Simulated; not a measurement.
# Sr_i (8-fold void) (0) in a 54-atom cell of SrCl2 (Fm-3m), part 2 of 2

Aim: the structure, spin and electronic states of Sr_i (8-fold void) in SrCl2 (Fm-3m) with charge 0. The model is a cell of 54 host atoms with 1 Sr put in.

Plane-wave PAW DFT, PBEsol; relaxation and single points of a defect supercell.

So far: The starting structure; Relaxation, PBEsol.

## Step 3: Single point

Level of this step: plane-wave PAW DFT, PBEsol; single point of a neutral defect supercell on the structure relaxed with PBEsol.

Defect states can disperse in a cell of this size, so the energy is taken again at a 2×2×2 shifted mesh, on the relaxed structure. This run also reports how far each state near the gap is spread, and the spin density at the nuclei.

The sampling is now a 2×2×2 shifted mesh.

Contents of q0_M2.point/input.yaml:

```yaml
crystal:
  checkpoint: "../q0_M2.relax.run"
  host: checkpoint
basis:
  ecutwfc: 420
  xc_grid: 2
hamiltonian:
  xc: pbesol
kpoints:
  mp_grid: { grid: [2, 2, 2], shift: [0.5, 0.5, 0.5] }
magnetization:
  spin_polarized: true
  initial_magnetization: 2
  spin_locking: { lock_magnetization: hard }
scf:
  occupations: { method: fermi_dirac, width: 0.01 }
  max_iter: 60
output:
  forces: true
  eigenvalues: true
  charged_corrections:
    epsilon: 3.02
    static_epsilon: 7.8
    defect_position: [0.25, 0.833333, 0.166667]
  eigenstates: { localisation: true }
  populations: true
  efg: {}
  band_densities: [{ bands: [v1, v1] }, { bands: [c1, c1] }]
  write_density: true
  write_potential: true
  volumetric_format: npy
  elf: true
checkpoint:
  read: "../q0_M2.relax.run"
  write: "../q0_M2.point.run"
  compress: false
  write_wavefunctions: false
  write_every: 100000
```

Launch:

```bash
$ dft run input.yaml --threads 4 --pin off --max-ram 14131MiB --backend cpu --events-out ev --progress --plain --runs-dir out
```

Numbers of over 12 decimals in the logs are rounded to 6 here.

The program printed:

```text
[...]
crystal.checkpoint: the structure is that of <dir>, a `relax` run, at its step 4: its result, under pbesol at a charge of 0 e; 55 atoms read, 0 with a starting moment; crystal.structure_sha256 for this input is
Sr: output.efg is read without spin–orbit coupling, which moves field gradients at and beside such atoms by some per cent and up to a factor of two; PAW files take it under magnetization.noncollinear and magnetization.spin_orbit
[...]
Crystal: 55 atoms, lattice volume = 1483.219 Å³
Basis set: ecut = 420 eV, 29085 PW (Γ), exchange–correlation on 144×200×200 points (8 copies of the dense FFT grid, shifted against one another)
Bands: 277, of which v1, the nominal top of the filled ones, is band 221 counted from 1 (220 counted from 0)
Symmetry: 1 space group operations
[...]
k-points: 4 of 8 (time reversal used)
[...]
Stability of the state it starts from, as read at its close in the collinear treatment: not read negative (Ritz values of 1 − χ₀K, real part plus size of imaginary part, from 1.1 to 2.4, by its mixing steps under no symmetry); [...]
Starting moments: Σ|m| = 2 μB on 55 of 55 sites; this step starts from the density that it was given
[...]
iter 1 solved again at ethr=3.50e-7 eV; its pass at ethr=3.10e-3 eV (dr2=1.54e-3 eV) is discarded
[...]
SCF iter   6: F=-104674.706231 eV  HF=-104674.706231 eV  |F-HF|=5.25e-8  |Δ(HF+E_count)|=   7.64e-7  Δρ=6.22e-7 (↑6.22e-7 ↓5.35e-7)  dr2=4.48e-8  dr2_m=3.46e-10  M=2.000 μB ∫|m|=2.147 μB  ethr=2.26e-11  ⟨swp⟩=15.0  Hψ=18494  notcnv=0
SCF 1 converged in 6 iterations: F = -104674.706231 eV  dr2 = 4.48e-8
[...]
SCF converged after 6 iterations
[...]
Magnetization: 2.0000 μB (222.0000 up, 220.0000 down)
Absolute magnetization: 2.1432 μB (∫|ρ↑−ρ↓|, with the PAW one-centre terms)
[...]
Per-site moments (μB) at R_I (Å): [(0.054360, 1.210930), (0.000465991, 1.228591), (0.00747999, 1.214389), [... 52 left out ...]
Free energy (F): -104674.706231 eV
[...]
Internal energy: -104674.706231 eV  (E = F + TS)
E sigma→0 (E₀):  -104674.706231 eV
Fermi energy:    8.618396 (↑ 8.702838, ↓ 6.146444) eV
[...]
--- Forces (eV/Å), atoms counted from 1 ---
  atom   1  Sr    -0.00342948    -0.01256343     0.00229680
  atom   2  Cl     0.00125256     0.00490388     0.00314101
  atom   3  Cl    -0.00917886     0.00820288     0.00096912
  [... 7 atoms left out ...]
  atom  11  Cl     0.00755089    -0.01013005    -0.00046962
  [... 8 atoms left out ...]
  atom  20  Cl    -0.01005827    -0.00093866    -0.00103789
  atom  21  Cl     0.01146666     0.00213119     0.00217926
  [... 2 atoms left out ...]
  atom  24  Cl    -0.00789669     0.00132882     0.00870212
  [... 1 atom left out ...]
  atom  26  Cl     0.00891253    -0.00078019    -0.00945578
  [... 20 atoms left out ...]
  atom  47  Cl    -0.00674090     0.00489911     0.00619552
  atom  48  Cl     0.00597650    -0.00579755    -0.00480045
  [... 6 atoms left out ...]
  atom  55  Sr     0.00000212     0.00034632    -0.00189689
  max |Σ_I F_I| component: 6.90e-7 eV/Å
--- PAW observables at the nuclei: V_zz in 10²¹ V/m², potentials from the cell's mean, atoms counted from 1 ---
  atom   1  Sr V_zz =    -0.564871   η = 0.3010   by run symmetry: allowed
            electrostatic potential = -5506.294570 V   contact ρ = 400379.773856 e/Å³   contact ρ_s (e/Å³): all electrons +0.780840, valence +0.772750
  [... 2 lines on atoms farther from the defect left out ...]
  atom   3  Cl V_zz =    +1.673351   η = 0.0492   by run symmetry: allowed
[...]
atom  11  Cl V_zz =    +1.674106   η = 0.0496   by run symmetry: allowed
[...]
atom  20  Cl V_zz =    +1.708678   η = 0.0523   by run symmetry: allowed
[...]
atom  21  Cl V_zz =    +1.710516   η = 0.0506   by run symmetry: allowed
[...]
atom  24  Cl V_zz =    +1.674200   η = 0.0495   by run symmetry: allowed
[...]
atom  26  Cl V_zz =    +1.674070   η = 0.0515   by run symmetry: allowed
[...]
atom  47  Cl V_zz =    +1.706617   η = 0.0622   by run symmetry: allowed
[...]
atom  48  Cl V_zz =    +1.705541   η = 0.0632   by run symmetry: allowed
[...]
atom  55  Sr V_zz =    +0.102577   η = 0.9140   by run symmetry: allowed
[...]
--- Band table (eV; the first three rows and the last of 8) ---
[...]
[... further k-points left out ...]
--- Löwdin populations: 55 sites ---
  site symbol       q [e]    m [muB]
     0     Sr      8.3578     0.0093
     1     Cl      7.7141    -0.0003
     2     Cl      7.6915    -0.0048
  [... 7 atoms left out ...]
    10     Cl      7.6915    -0.0048
  [... 8 atoms left out ...]
    19     Cl      7.6922    -0.0049
    20     Cl      7.6922    -0.0049
  [... 2 atoms left out ...]
    23     Cl      7.6915    -0.0048
  [... 1 atom left out ...]
    25     Cl      7.6915    -0.0048
  [... 20 atoms left out ...]
    46     Cl      7.6916    -0.0049
    47     Cl      7.6916    -0.0049
  [... 6 atoms left out ...]
    54     Sr      8.3371     0.0139
  spilling = 0.012984 (of n_electrons = 442.000000)
--- Band densities, each state counted as filled ---
  window                                       electrons  max residual (eV)  cut levels
  bands: [v1, v1]                    1.000000 + 1.000000             1.6e-4           0
  bands: [c1, c1]                    1.000000 + 1.000000             1.5e-4           0
```

Wall time 4.1 min (4 threads of Arm Neoverse V2, shared host); peak memory 7.5 GiB.

Under PBEsol at a 2×2×2 shifted mesh the largest force component on this structure is 0.01 eV/Å.

From eigenstates.tsv, first k-point; energies on the run's zero. The participation number counts the atoms that a state is spread over, of 55; bands count from 0.

```tsv
spin	band	energy (eV)	occupation	participation	largest share on	share
down	214	3.226	1.00	34.5	Cl5	0.04
down	215	3.249	1.00	37.9	Cl36	0.03
down	216	3.278	1.00	28.2	Cl2	0.05
down	217	3.332	1.00	22.7	Cl5	0.08
down	218	3.413	1.00	35.9	Cl5	0.04
down	219	3.431	1.00	37.1	Cl2	0.04
down	220	8.909	0.00	18.4	Sr55	0.17
down	221	8.915	0.00	18.8	Sr55	0.16
down	222	9.063	0.00	54.1	Cl30	0.02
down	223	9.313	0.00	42.0	Sr52	0.04
down	224	9.313	0.00	40.2	Sr16	0.06
up	216	3.274	1.00	28.0	Cl2	0.06
up	217	3.328	1.00	22.6	Cl5	0.08
up	218	3.410	1.00	35.9	Cl5	0.04
up	219	3.427	1.00	37.1	Cl2	0.04
up	220	8.403	1.00	10.6	Sr55	0.25
up	221	8.406	1.00	10.2	Sr55	0.26
up	222	8.981	0.00	54.3	Cl30	0.02
up	223	9.233	0.00	38.7	Sr46	0.06
up	224	9.251	0.00	41.8	Sr16	0.06
up	225	9.294	0.00	42.5	Sr1	0.05
up	226	9.355	0.00	48.2	Sr4	0.03
```

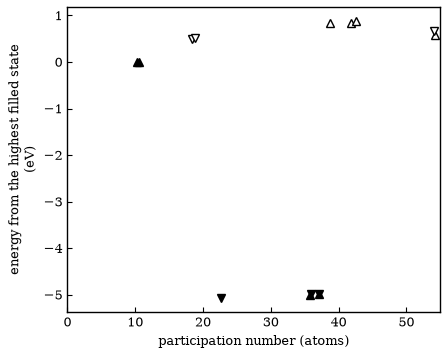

States next to the filling edge at the first k-point: energy against spread. Filled marks are occupied, open marks empty; triangles up and down are the spins.

Under PBEsol at the first k-point of a 2×2×2 shifted mesh, the highest filled state is spin up, spread over 10 of 55 atoms, and the lowest empty one, 0.50 eV above it, is spin down, spread over 18 of 55 atoms.

Valence electrons by atom (Löwdin), nearest atoms first, with the excess over far atoms of the same element, which can also hold differences between inequivalent host sites (the log counts sites from 0):

```tsv
atom	distance from the centre (Å)	electrons	excess
Sr55	0.00	8.337	-0.023
Cl3	2.94	7.692	-0.021
Cl47	2.94	7.692	-0.021
Cl20	2.94	7.692	-0.021
Cl24	2.94	7.692	-0.021
Cl26	2.94	7.692	-0.021
Cl21	2.95	7.692	-0.020
Cl48	2.95	7.692	-0.021
```

The largest moments in the atoms' spheres: Sr55 0.28, Sr28 0.05, Sr22 0.05, Sr1 0.05, Sr49 0.05, Sr4 0.05 μB.

Contact couplings A = (2/3) μ0 ge μB gN μN ρs / (2S h), for each element's most abundant magnetic isotope:

```tsv
atom	isotope	distance from the centre (Å)	contact spin density (e/Å³)	A (MHz)
Sr55	87Sr	0.00	-0.865	12.5
Sr1	87Sr	3.59	0.781	-11.2
Sr28	87Sr	3.59	0.781	-11.2
Sr22	87Sr	3.60	0.780	-11.2
Sr49	87Sr	3.60	0.779	-11.2
Sr46	87Sr	3.62	0.746	-10.7
Sr4	87Sr	3.61	0.745	-10.7
Cl48	35Cl	2.95	-0.0856	-2.8
Cl47	35Cl	2.94	-0.0855	-2.8
Cl20	35Cl	2.94	-0.0836	-2.7
```

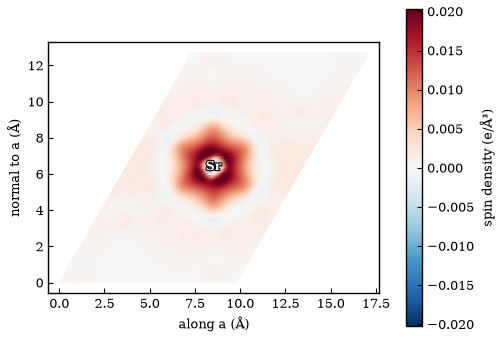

Spin density in the ac plane at fractional y = 0.833, through the centre, with atoms of Sr within 0.45 Å of it.

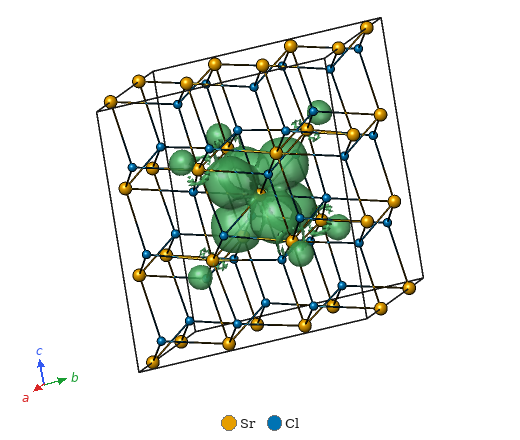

Surfaces of spin density = ±0.01 e/Å³, which hold about 50 % of the integral of its size. The two colours are the two signs.

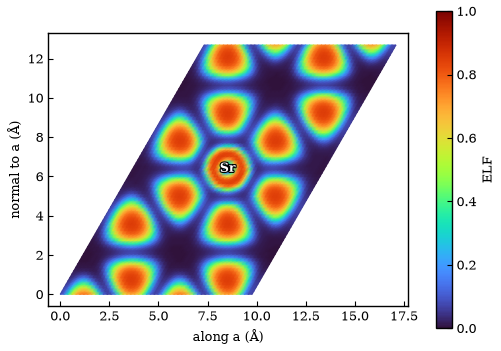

ELF in the ac plane at fractional y = 0.833, through the centre, with atoms of Sr within 0.45 Å of it. It is the smooth field of the valence electrons, not physical close to the nuclei.

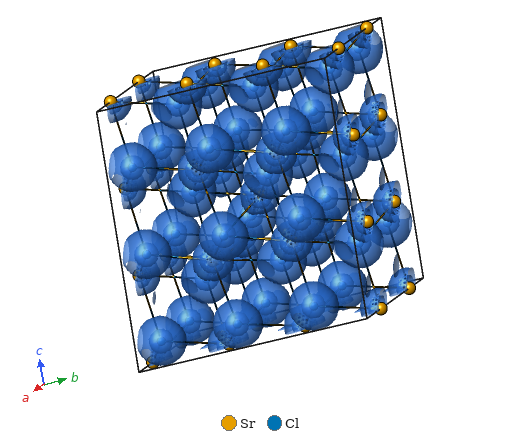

Surface of ELF = 0.81.

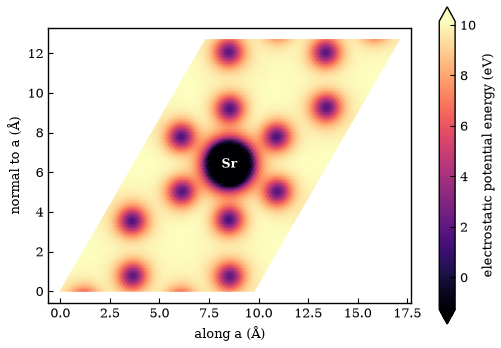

Electrostatic potential energy in the ac plane at fractional y = 0.833, through the centre, with atoms of Sr within 0.45 Å of it. With pseudopotentials it is smooth inside the atoms' cores, unlike the true potential.

From the caveats of place-levels on the PBEsol run of this state at a 2×2×2 shifted mesh, each cut to its opening words:

- charge 0 (2 μB): its alignment with the host at atomic sites is doubtful: the mean over the far sites moves by -0.0807 eV from their farther parts to their nearer, more than [...]

## Step 4: Results

| Quantity | Value |
| --- | --- |
| charge | 0 |
| total moment | 2.00 μB, locked in the input |
| energy gained in the first finished relaxation of this state as set up | 0.63 eV, from the start as set up |
| largest displacement from the places given at the start | 0.16 Å |
| neighbours of Sr55 | Cl 2.94, Cl 2.94, Cl 2.94, Cl 2.94, Cl 2.94, Cl 2.94, Cl 2.94, Cl 2.94 Å |
| highest filled state at the first k-point | spin up, spread over 10 of 55 atoms |
| lowest empty state at the first k-point | 0.50 eV above it, spin down, spread over 18 of 55 atoms |
| largest contact hyperfine coupling | 12.5 MHz (87Sr, Sr55) |

At charge 0 the cell relaxes by 0.63 eV from its start (a figure that depends in part on that start) in its first finished relaxation; after the last one (PBEsol) atoms stand up to 0.16 Å from the places given at the start; at the first k-point the highest filled state is spread over 10 of 55 atoms and the lowest empty one lies 0.50 eV above it. place-levels (PBEsol) holds charge 0 at 2 μB (lowest) and 0 μB (0.21 eV over the lowest), and puts (+1/0) at 4.63 eV and (0/−1) at 5.33 eV (with band filling) above the valence top, with a gap of 5.25 eV. The energy fell by 0.625 eV from the randomly displaced start; against the sites as typed, Sr46 ends farthest off, by 0.16 Å, once the mean shift is taken out. What this leaves open: PBEsol makes the gap too small and tends to spread out bound carriers.

[Logs are printed without paths, hosts, clocks, repeated set-up lines and the standing remarks that a program may print on its own settings, such as how far it seeks lower states.]

[Hosts, paths, dates, database ids (printed as entryN), source tags and the programs' standing remarks are cut or masked in the printed files.]

[A defect's name tells the site on which it was built; relaxed atoms can leave that site.]

[For some hosts the program warned that the k-mesh of the response run may be too coarse for force constants and the static dielectric constant; such warnings are not shown here.]
